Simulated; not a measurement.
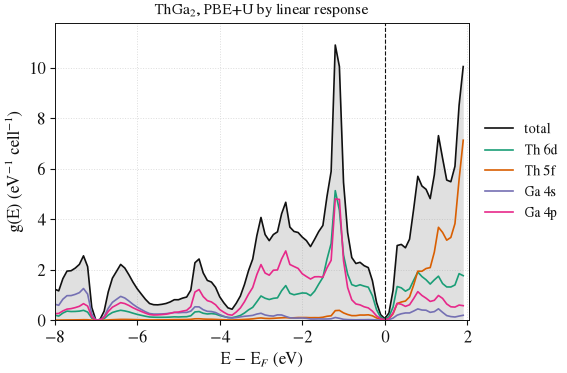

Density of states of ThGa2, space group I4_1/amd (No. 141), 6 atoms in the cell, ThGa2 type. Method: DFT PBE+U by linear response, scalar-relativistic, plane waves, PAW, no spin polarisation, 8×8×8 k mesh, Gaussian smearing of 0.05 eV. Energies are counted from the Fermi level. The partial curves are projected on Löwdin-orthogonalised atomic shells.

It is a metal. The density of states at the Fermi level isn't well fixed here: it changes fast, and within 0.3 eV it runs from 0.063 to 3 per eV and cell. The tallest peak in the window is at −1.2 eV; by projected weight it is Th 6d (45 %) and Ga 4p (45 %).

Spin-orbit coupling is left out, which matters for Th.

The run behind this (6 atoms in its input) took 6.8 min on 8 threads of Arm Neoverse V1, with a peak memory of 2.6 GiB. The host was shared, and the program was a development build.
